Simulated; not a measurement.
# CHGa2 (quartet): one geometry, many settings at a displaced geometry (v2)

Aim: run CHGa2 (quartet) at one geometry under a spread of methods and options, and see what each costs and gives.

Method: the settings change from run to run; program: unnamed code, Gaussian basis.

33 further runs of the same task are left out: 2 for a known fault of the program, 20 that didn't finish, 11 set aside as unsound or not needed. Runs told in other sessions of the task aren't counted.

## (1) The system

The geometry is a PBE0/def2-TZVP stationary point (not a proven minimum) with its atoms shifted at random (size 0.100 Å). No spin-orbit coupling is included. The filled d shell of Ga may be among the frozen orbitals whatever the setting's name suggests.

4 atoms, charge 0, spin multiplicity 4.

Atoms are counted from 1 here; the program's logs count them from 0.

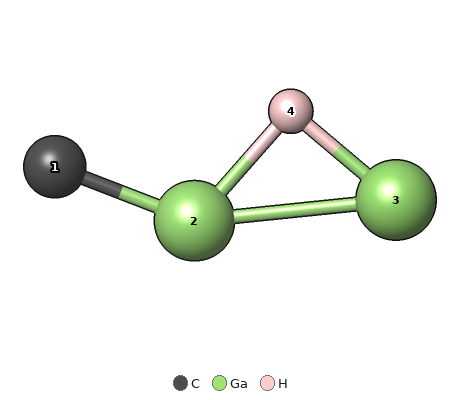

The geometry (carbon dark grey, gallium green, hydrogen pink); atoms are numbered from 1 in the order of the file.

## (2) MP2 on UHF/6-31G

File in.yaml:

```yaml
crystal:
  periodic: [false, false, false]
  atoms:
    - {symbol: C, position_ang: [0.115791, 0.570194, 2.891854]}
    - {symbol: Ga, position_ang: [-0.049083, -0.168042, 1.078533]}
    - {symbol: Ga, position_ang: [0.027537, 0.051902, -1.573554]}
    - {symbol: H, position_ang: [0.110646, 1.239301, -0.217161]}
basis:
  gaussian: {orbitals: 6-31G}
magnetization: {spin_polarized: true, initial_magnetization: 3}
correlation: {method: mp2, electrons: valence}
output: {forces: true}
```

On the command line:

```bash
> dft run in.yaml --threads 1 --pin off --events-out ev --progress --plain --max-ram 2393MiB
```

Standard output:

```text
Functional definition: HF
  name "HF"
  cite "Fock, Z. Phys. 61, 126 (1930) doi:10.1007/BF01340294"
  parent pbe
  exchange = exact_x
  correlation = 0
659 factors; integrals over basis functions are off by at most 3.8e-4 eV
mean field evaluation 1: about -105690.1679 eV, gradient 1.0e1 eV
mean field evaluation 2: about -105690.1992 eV, gradient 1.0e1 eV
mean field evaluation 4: about -105691.8972 eV, gradient 2.7e0 eV
mean field evaluation 8: about -105692.2983 eV, gradient 5.2e-1 eV
mean field evaluation 16: about -105692.3132 eV, gradient 2.4e-6 eV
mean field evaluation 32: about -105692.3130 eV, gradient 3.3e-2 eV
mean field -105692.31319896 eV, -3884.1208692387 hartree, gradient 2.4e-6 eV, S^2 3.785451; 7 other end points of the search recorded, 0 dependent functions left out
19 core orbitals not correlated: weight in the atoms' cores, before any rotation towards them, 1.000 or more for the frozen orbitals, at most 0.000 for the correlated occupied ones
reference -105692.31319896 eV, -3884.1208692387 hartree; 17, 14 occupied and 33, 36 virtual orbitals, 659 factors
second order -11.92510305 eV of doubles, -0.00000000 eV of singles
the calculation of the forces begins
Total energy: -105704.23830200 eV, -3884.5591086926 hartree
Atom 0 at     0.115791     0.570194     2.891854 Å, force     0.040466     0.267686     0.431987 eV/Å
Atom 1 at    -0.049083    -0.168042     1.078533 Å, force    -0.085586    -0.620877     0.020950 eV/Å
Atom 2 at     0.027537     0.051902    -1.573554 Å, force    -0.020624    -0.208312    -0.529603 eV/Å
Atom 3 at     0.110646     1.239301    -0.217161 Å, force     0.065744     0.561504     0.076666 eV/Å
Dipole moment:    -0.019739    -0.026145    -0.407457 e Å
```

Wall time 8 s (1 thread of Arm Neoverse V1, shared host).

From the report: ⟨S²⟩ of the determinant 3.785 (pure quartet: 3.75).

## (3) CCSD on UHF/cc-pVDZ

in.yaml, as its differences from that of step 2:

```diff
@@ -8,5 +8,5 @@
 basis:
-  gaussian: {orbitals: 6-31G}
+  gaussian: {orbitals: cc-pVDZ}
 magnetization: {spin_polarized: true, initial_magnetization: 3}
-correlation: {method: mp2, electrons: valence}
-output: {forces: true}
+correlation: {method: ccsd, electrons: outside_noble_gas}
+scf: {lower_state_search: off}
```

Launched as before.

Standard output:

```text
Functional definition: HF
  name "HF"
  cite "Fock, Z. Phys. 61, 126 (1930) doi:10.1007/BF01340294"
  parent pbe
  exchange = exact_x
  correlation = 0
these checks for a lower state are left out or cut short: stability, starts, cluster_reference, orbital_swaps, neighbouring_geometries, increment
823 factors; integrals over basis functions are off by at most 1.0e-3 eV
mean field evaluation 1: about -105706.4207 eV, gradient 1.1e1 eV
mean field evaluation 2: about -105706.4273 eV, gradient 1.1e1 eV
mean field evaluation 4: about -105708.3220 eV, gradient 2.5e0 eV
mean field evaluation 8: about -105708.7013 eV, gradient 2.1e-1 eV
mean field -105708.70372817 eV, -3884.7232100774 hartree, gradient 2.3e-6 eV, S^2 3.806732; 0 other end points of the search recorded, 0 dependent functions left out
29 core orbitals not correlated: weight in the atoms' cores, before any rotation towards them, 0.996 or more for the frozen orbitals, at most 0.007 for the correlated occupied ones
reference -105708.70372817 eV, -3884.7232100774 hartree; 7, 4 occupied and 37, 40 virtual orbitals, 823 factors
second order -4.47862445 eV of doubles, -0.00000000 eV of singles
cycle   1  -5.29616701 eV  change   -8.2e-1 eV  update   9.7e-2
cycle   2  -5.66054888 eV  change   -3.6e-1 eV  update   4.6e-2
cycle   3  -5.72374804 eV  change   -6.3e-2 eV  update   2.5e-2
cycle   4  -5.74227541 eV  change   -1.9e-2 eV  update   1.5e-2
cycle   5  -5.75479167 eV  change   -1.3e-2 eV  update   8.7e-3
cycle   6  -5.76032498 eV  change   -5.5e-3 eV  update   4.5e-3
cycle   7  -5.76226355 eV  change   -1.9e-3 eV  update   2.3e-3
cycle   8  -5.76355321 eV  change   -1.3e-3 eV  update   1.0e-3
cycle   9  -5.76340668 eV  change    1.5e-4 eV  update   4.3e-4
cycle  10  -5.76333802 eV  change    6.9e-5 eV  update   2.0e-4
cycle  11  -5.76340579 eV  change   -6.8e-5 eV  update   1.0e-4
cycle  12  -5.76341544 eV  change   -9.7e-6 eV  update   4.5e-5
cycle  13  -5.76342239 eV  change   -6.9e-6 eV  update   2.6e-5
cycle  14  -5.76340009 eV  change    2.2e-5 eV  update   1.4e-5
cycle  15  -5.76339161 eV  change    8.5e-6 eV  update   7.2e-6
Total energy: -105714.46711978 eV, -3884.9350108126 hartree
Checks for a lower state left out: stability, starts, cluster_reference, orbital_swaps, neighbouring_geometries, increment
```

Wall time 3.4 s (1 thread of Arm Neoverse V1, shared host).

From the report: ⟨S²⟩ of the determinant 3.807 (pure quartet: 3.75); correlation -5.7634 eV; T1 0.042; largest double amplitude 0.08.

## (4) BCCD on ROHF/6-31G

in.yaml, as its differences from that of step 3:

```diff
@@ -8,5 +8,5 @@
 basis:
-  gaussian: {orbitals: cc-pVDZ}
-magnetization: {spin_polarized: true, initial_magnetization: 3}
-correlation: {method: ccsd, electrons: outside_noble_gas}
+  gaussian: {orbitals: 6-31G}
+magnetization: {spin_polarized: false, initial_magnetization: 3}
+correlation: {method: bccd, electrons: outside_noble_gas}
 scf: {lower_state_search: off}
```

Launched as before.

Standard output:

```text
Functional definition: HF
  name "HF"
  cite "Fock, Z. Phys. 61, 126 (1930) doi:10.1007/BF01340294"
  parent pbe
  exchange = exact_x
  correlation = 0
these checks for a lower state are left out or cut short: stability, starts, cluster_reference, orbital_swaps, neighbouring_geometries, increment
659 factors; integrals over basis functions are off by at most 3.8e-4 eV
mean field evaluation 1: about -105690.0240 eV, gradient 1.0e1 eV
mean field evaluation 2: about -105690.0560 eV, gradient 1.0e1 eV
mean field evaluation 4: about -105691.5761 eV, gradient 4.0e0 eV
mean field evaluation 8: about -105692.1934 eV, gradient 1.2e0 eV
mean field evaluation 16: about -105692.2347 eV, gradient 7.0e-6 eV
mean field -105692.23470764 eV, -3884.1179847360 hartree, gradient 7.0e-6 eV, S^2 3.750000; 0 other end points of the search recorded, 0 dependent functions left out
29 core orbitals not correlated: weight in the atoms' cores, before any rotation towards them, 0.988 or more for the frozen orbitals, at most 0.012 for the correlated occupied ones
reference -105692.23470764 eV, -3884.1179847360 hartree; 7, 4 occupied and 33, 36 virtual orbitals, 659 factors
second order -2.64350334 eV of doubles, -0.03685391 eV of singles
cycle   1  -3.31023376 eV  change   -6.3e-1 eV  update   9.7e-2
cycle   2  -3.65129131 eV  change   -3.4e-1 eV  update   4.9e-2
cycle   3  -3.68725930 eV  change   -3.6e-2 eV  update   2.6e-2
cycle   4  -3.69937762 eV  change   -1.2e-2 eV  update   1.9e-2
cycle   5  -3.70944508 eV  change   -1.0e-2 eV  update   1.1e-2
cycle   6  -3.70350990 eV  change    5.9e-3 eV  update   4.7e-3
cycle   7  -3.69982624 eV  change    3.7e-3 eV  update   2.1e-3
cycle   8  -3.70225352 eV  change   -2.4e-3 eV  update   9.7e-4
cycle   9  -3.70163733 eV  change    6.2e-4 eV  update   5.6e-4
cycle  10  -3.70127989 eV  change    3.6e-4 eV  update   2.5e-4
cycle  11  -3.70134661 eV  change   -6.7e-5 eV  update   1.2e-4
cycle  12  -3.70138397 eV  change   -3.7e-5 eV  update   6.3e-5
cycle  13  -3.70141816 eV  change   -3.4e-5 eV  update   3.3e-5
cycle  14  -3.70142616 eV  change   -8.0e-6 eV  update   1.8e-5
cycle  15  -3.70141630 eV  change    9.9e-6 eV  update   1.2e-5
Total energy: -105695.93612394 eV, -3884.2540092760 hartree
Checks for a lower state left out: stability, starts, cluster_reference, orbital_swaps, neighbouring_geometries, increment
```

Wall time 2.5 s (1 thread of Arm Neoverse V1, shared host).

From the report: correlation -3.7014 eV; largest double amplitude 0.07.

## (5) MP2 on ROHF/cc-pVDZ

in.yaml, as its differences from that of step 4:

```diff
@@ -8,5 +8,6 @@
 basis:
-  gaussian: {orbitals: 6-31G}
+  gaussian: {orbitals: cc-pVDZ, point_charges: [{charge: 0.50, position_ang: [3.402, -0.097, 0.659]}]}
 magnetization: {spin_polarized: false, initial_magnetization: 3}
-correlation: {method: bccd, electrons: outside_noble_gas}
-scf: {lower_state_search: off}
+hamiltonian: {pseudopotentials: {relativity: scalar}}
+correlation: {method: mp2, electrons: outside_noble_gas}
+scf: {lower_state_search: full}
```

Same command.

Standard output:

```text
Functional definition: HF
  name "HF"
  cite "Fock, Z. Phys. 61, 126 (1930) doi:10.1007/BF01340294"
  parent pbe
  exchange = exact_x
  correlation = 0
822 factors; integrals over basis functions are off by at most 1.0e-3 eV
mean field evaluation 1: about -106525.0956 eV, gradient 1.1e1 eV
mean field evaluation 2: about -106525.1021 eV, gradient 1.1e1 eV
mean field evaluation 4: about -106526.6530 eV, gradient 4.4e0 eV
mean field evaluation 8: about -106527.2476 eV, gradient 6.6e-1 eV
mean field evaluation 16: about -106524.7993 eV, gradient 2.8e0 eV
mean field evaluation 32: about -106475.6979 eV, gradient 1.6e2 eV
mean field evaluation 64: about -106485.0193 eV, gradient 1.2e2 eV
mean field evaluation 96: about -106527.2516 eV, gradient 3.5e-1 eV
mean field evaluation 128: about -106526.2321 eV, gradient 2.0e0 eV
mean field evaluation 160: about -106525.5449 eV, gradient 3.2e0 eV
mean field -106527.26227820 eV, -3914.8046819520 hartree, gradient 4.5e-6 eV, S^2 3.750000; 10 other end points of the search recorded, 0 dependent functions left out
mean field evaluation 192: about -106527.1945 eV, gradient 1.4e0 eV
mean field evaluation 224: about -106527.3529 eV, gradient 9.1e-2 eV
29 core orbitals not correlated: weight in the atoms' cores, before any rotation towards them, 0.996 or more for the frozen orbitals, at most 0.007 for the correlated occupied ones
reference -106527.26227820 eV, -3914.8046819520 hartree; 7, 4 occupied and 37, 40 virtual orbitals, 822 factors
second order -4.54554548 eV of doubles, -0.04091523 eV of singles
Total energy: -106531.84873891 eV, -3914.9732312742 hartree
Relativity: scalar
```

Run time: 18 s. Hardware: 1 thread of Arm Neoverse V1, shared host.

## (6) MP2 on UHF/cc-pVDZ

File in.yaml:

```yaml
crystal:
  periodic: [false, false, false]
  atoms:
    - {symbol: C, position_ang: [0.115791, 0.570194, 2.891854]}
    - {symbol: Ga, position_ang: [-0.049083, -0.168042, 1.078533]}
    - {symbol: Ga, position_ang: [0.027537, 0.051902, -1.573554]}
    - {symbol: H, position_ang: [0.110646, 1.239301, -0.217161]}
basis:
  gaussian: {orbitals: cc-pVDZ}
magnetization: {spin_polarized: true, initial_magnetization: 3}
correlation: {method: mp2, electrons: outside_noble_gas}
scf: {lower_state_search: off}
```

Launched as before.

Standard output:

```text
Functional definition: HF
  name "HF"
  cite "Fock, Z. Phys. 61, 126 (1930) doi:10.1007/BF01340294"
  parent pbe
  exchange = exact_x
  correlation = 0
these checks for a lower state are left out or cut short: stability, starts, cluster_reference, orbital_swaps, neighbouring_geometries, increment
823 factors; integrals over basis functions are off by at most 1.0e-3 eV
mean field evaluation 1: about -105706.4207 eV, gradient 1.1e1 eV
mean field evaluation 2: about -105706.4273 eV, gradient 1.1e1 eV
mean field evaluation 4: about -105708.3220 eV, gradient 2.5e0 eV
mean field evaluation 8: about -105708.7013 eV, gradient 2.1e-1 eV
mean field -105708.70372817 eV, -3884.7232100774 hartree, gradient 2.3e-6 eV, S^2 3.806732; 0 other end points of the search recorded, 0 dependent functions left out
29 core orbitals not correlated: weight in the atoms' cores, before any rotation towards them, 0.996 or more for the frozen orbitals, at most 0.007 for the correlated occupied ones
reference -105708.70372817 eV, -3884.7232100774 hartree; 7, 4 occupied and 37, 40 virtual orbitals, 823 factors
second order -4.47862445 eV of doubles, -0.00000000 eV of singles
Total energy: -105713.18235262 eV, -3884.8877964903 hartree
Checks for a lower state left out: stability, starts, cluster_reference, orbital_swaps, neighbouring_geometries, increment
```

Wall time 2.2 s (1 thread of Arm Neoverse V1, shared host).

From the report: ⟨S²⟩ of the determinant 3.807 (pure quartet: 3.75).

## (7) NEVPT2(3,8)/STO-3G

File in.yaml:

```yaml
crystal:
  periodic: [false, false, false]
  atoms:
    - {symbol: C, position_ang: [0.115791, 0.570194, 2.891854]}
    - {symbol: Ga, position_ang: [-0.049083, -0.168042, 1.078533]}
    - {symbol: Ga, position_ang: [0.027537, 0.051902, -1.573554]}
    - {symbol: H, position_ang: [0.110646, 1.239301, -0.217161]}
basis:
  gaussian: {orbitals: STO-3G}
magnetization: {spin_polarized: false, initial_magnetization: 3}
correlation: {method: sc_nevpt2, electrons: outside_noble_gas, active_space: {window: {electrons: 3, orbitals: 8}, states: [{multiplicity: 4, weights: [1, 1, 1, 1]}], root: 1}}
output: {forces: true}
```

Same command.

Standard output:

```text
Functional definition: HF
  name "HF"
  cite "Fock, Z. Phys. 61, 126 (1930) doi:10.1007/BF01340294"
  parent pbe
  exchange = exact_x
  correlation = 0
552 factors; integrals over basis functions are off by at most 3.8e-8 eV
mean field evaluation 1: about -104473.4450 eV, gradient 1.3e1 eV
mean field evaluation 2: about -104473.4676 eV, gradient 1.3e1 eV
mean field evaluation 4: about -104474.9483 eV, gradient 5.7e0 eV
mean field evaluation 8: about -104475.4096 eV, gradient 2.3e0 eV
mean field evaluation 16: about -104477.4413 eV, gradient 1.1e0 eV
mean field evaluation 32: about -104477.4460 eV, gradient 3.1e-1 eV
mean field evaluation 64: about -104477.4018 eV, gradient 8.6e-1 eV
mean field evaluation 96: about -104480.4462 eV, gradient 3.3e-6 eV
mean field evaluation 128: about -104480.3971 eV, gradient 4.5e-1 eV
mean field evaluation 160: about -104483.1479 eV, gradient 6.9e-1 eV
mean field evaluation 192: about -104483.6168 eV, gradient 1.6e-1 eV
mean field evaluation 224: about -104479.9406 eV, gradient 5.0e0 eV
mean field evaluation 256: about -104477.4277 eV, gradient 1.2e-1 eV
mean field -104483.62033581 eV, -3839.7022257993 hartree, gradient 2.5e-6 eV, S^2 3.750000; 22 other end points of the search recorded, 0 dependent functions left out
reference -104483.62033581 eV, -3839.7022257993 hartree; 36, 33 occupied and 6, 9 virtual orbitals, 552 factors
state -104482.61093205 eV, -3839.6651308954 hartree
state -104482.07504031 eV, -3839.6454372372 hartree
state -104480.48464497 eV, -3839.5869912868 hartree
state -104479.21111862 eV, -3839.5401900565 hartree
state -104482.61093205 eV, -3839.6651308954 hartree; corrected -104486.93677223 eV, -3839.8241025899 hartree
state -104482.07504031 eV, -3839.6454372372 hartree; corrected -104486.06180842 eV, -3839.7919482629 hartree
state -104480.48464497 eV, -3839.5869912868 hartree; corrected -104484.47337684 eV, -3839.7335744791 hartree
state -104479.21111862 eV, -3839.5401900565 hartree; corrected -104484.25668373 eV, -3839.7256111543 hartree
state -104480.07049197 eV, -3839.5717714445 hartree
state -104478.79292612 eV, -3839.5248217654 hartree
state -104477.31254100 eV, -3839.4704186158 hartree
state -104476.42429779 eV, -3839.4377762798 hartree
state -104480.07049197 eV, -3839.5717714445 hartree; corrected -104482.06485582 eV, -3839.6450629643 hartree
state -104478.79292612 eV, -3839.5248217654 hartree; corrected -104480.59392366 eV, -3839.5910072044 hartree
state -104477.31254100 eV, -3839.4704186158 hartree; corrected -104479.11065099 eV, -3839.5364979390 hartree
state -104476.42429779 eV, -3839.4377762798 hartree; corrected -104478.06000671 eV, -3839.4978874740 hartree
state -104482.61093205 eV, -3839.6651308954 hartree; corrected -104486.93677223 eV, -3839.8241025899 hartree
state -104482.07504031 eV, -3839.6454372372 hartree; corrected -104486.06180842 eV, -3839.7919482629 hartree
state -104480.48464497 eV, -3839.5869912868 hartree; corrected -104484.47337684 eV, -3839.7335744791 hartree
state -104479.21111862 eV, -3839.5401900565 hartree; corrected -104484.25668373 eV, -3839.7256111543 hartree
WARN: 2 active orbitals are nearly empty or full. The corrections depend on them more than the energy does, and are more stable in an active space without them
the calculation of the forces begins
Total energy: -104486.06180842 eV, -3839.7919482629 hartree
Atom 0 at     0.115791     0.570194     2.891854 Å, force    -0.125510    -0.353910    -0.954086 eV/Å
Atom 1 at    -0.049083    -0.168042     1.078533 Å, force     0.280601     1.345394    -1.397458 eV/Å
Atom 2 at     0.027537     0.051902    -1.573554 Å, force    -0.111810    -0.463977     1.122492 eV/Å
Atom 3 at     0.110646     1.239301    -0.217161 Å, force    -0.043280    -0.527506     1.229052 eV/Å
Dipole moment:     0.060793     0.200218     0.185418 e Å
```

Run time: 58 s. Hardware: 1 thread of Arm Neoverse V1, shared host.

From the report: 56 determinants; active occupations (of the averaged states) 1.00, 1.00, 0.25, 0.25, 0.25, 0.25, 0.00, 0.00. The report marks this result as in doubt.

## (8) CCSD(T) on UHF/cc-pVDZ

File in.yaml:

```yaml
crystal:
  periodic: [false, false, false]
  atoms:
    - {symbol: C, position_ang: [0.115791, 0.570194, 2.891854]}
    - {symbol: Ga, position_ang: [-0.049083, -0.168042, 1.078533]}
    - {symbol: Ga, position_ang: [0.027537, 0.051902, -1.573554]}
    - {symbol: H, position_ang: [0.110646, 1.239301, -0.217161]}
basis:
  gaussian: {orbitals: cc-pVDZ}
magnetization: {spin_polarized: true, initial_magnetization: 3}
correlation: {method: ccsd_t, electrons: outside_noble_gas}
scf: {lower_state_search: off}
output: {forces: true}
```

Same command.

Standard output:

```text
Functional definition: HF
  name "HF"
  cite "Fock, Z. Phys. 61, 126 (1930) doi:10.1007/BF01340294"
  parent pbe
  exchange = exact_x
  correlation = 0
these checks for a lower state are left out or cut short: starts, cluster_reference, orbital_swaps, neighbouring_geometries, increment
823 factors; integrals over basis functions are off by at most 1.0e-3 eV
mean field evaluation 1: about -105706.4207 eV, gradient 1.1e1 eV
mean field evaluation 2: about -105706.4273 eV, gradient 1.1e1 eV
mean field evaluation 4: about -105708.3220 eV, gradient 2.5e0 eV
mean field evaluation 8: about -105708.7013 eV, gradient 2.1e-1 eV
mean field -105708.70372817 eV, -3884.7232100774 hartree, gradient 2.3e-6 eV, S^2 3.806732; 0 other end points of the search recorded, 0 dependent functions left out
29 core orbitals not correlated: weight in the atoms' cores, before any rotation towards them, 0.996 or more for the frozen orbitals, at most 0.007 for the correlated occupied ones
reference -105708.70372817 eV, -3884.7232100774 hartree; 7, 4 occupied and 37, 40 virtual orbitals, 823 factors
second order -4.47862445 eV of doubles, -0.00000000 eV of singles
cycle   1  -5.29616701 eV  change   -8.2e-1 eV  update   9.7e-2
cycle   2  -5.66054888 eV  change   -3.6e-1 eV  update   4.6e-2
cycle   3  -5.72374804 eV  change   -6.3e-2 eV  update   2.5e-2
cycle   4  -5.74227541 eV  change   -1.9e-2 eV  update   1.5e-2
cycle   5  -5.75479167 eV  change   -1.3e-2 eV  update   8.7e-3
cycle   6  -5.76032498 eV  change   -5.5e-3 eV  update   4.5e-3
cycle   7  -5.76226355 eV  change   -1.9e-3 eV  update   2.3e-3
cycle   8  -5.76355321 eV  change   -1.3e-3 eV  update   1.0e-3
cycle   9  -5.76340668 eV  change    1.5e-4 eV  update   4.3e-4
cycle  10  -5.76333802 eV  change    6.9e-5 eV  update   2.0e-4
cycle  11  -5.76340579 eV  change   -6.8e-5 eV  update   1.0e-4
cycle  12  -5.76341544 eV  change   -9.7e-6 eV  update   4.5e-5
cycle  13  -5.76342239 eV  change   -6.9e-6 eV  update   2.6e-5
cycle  14  -5.76340009 eV  change    2.2e-5 eV  update   1.4e-5
cycle  15  -5.76339161 eV  change    8.5e-6 eV  update   7.2e-6
cycle  16  -5.76339293 eV  change   -1.3e-6 eV  update   4.6e-6
cycle  17  -5.76339507 eV  change   -2.1e-6 eV  update   3.0e-6
cycle  18  -5.76339560 eV  change   -5.3e-7 eV  update   1.7e-6
cycle  19  -5.76339490 eV  change    7.0e-7 eV  update   9.6e-7
cycle  20  -5.76339456 eV  change    3.3e-7 eV  update   5.0e-7
cycle  21  -5.76339474 eV  change   -1.7e-7 eV  update   2.6e-7
cycle  22  -5.76339484 eV  change   -1.0e-7 eV  update   1.4e-7
perturbative correction -0.22032383 eV, -0.0080967514 hartree
the calculation of the forces begins
mean field evaluation 16: about -105708.6958 eV, gradient 3.3e-2 eV
Total energy: -105714.68744684 eV, -3884.9431076827 hartree
Atom 0 at     0.115791     0.570194     2.891854 Å, force     0.053275     0.289886     0.582140 eV/Å
Atom 1 at    -0.049083    -0.168042     1.078533 Å, force    -0.086577    -0.542139    -0.186828 eV/Å
Atom 2 at     0.027537     0.051902    -1.573554 Å, force    -0.010177    -0.122666    -0.414165 eV/Å
Atom 3 at     0.110646     1.239301    -0.217161 Å, force     0.043480     0.374920     0.018853 eV/Å
Dipole moment:    -0.024790    -0.066825    -0.504809 e Å
Checks for a lower state left out: starts, cluster_reference, orbital_swaps, neighbouring_geometries, increment
```

It took 14 s on 1 thread of Arm Neoverse V1, shared host.

From the report: ⟨S²⟩ of the determinant 3.807 (pure quartet: 3.75); correlation -5.9837 eV; T1 0.042; largest double amplitude 0.08.

[end of part 1 of 2]
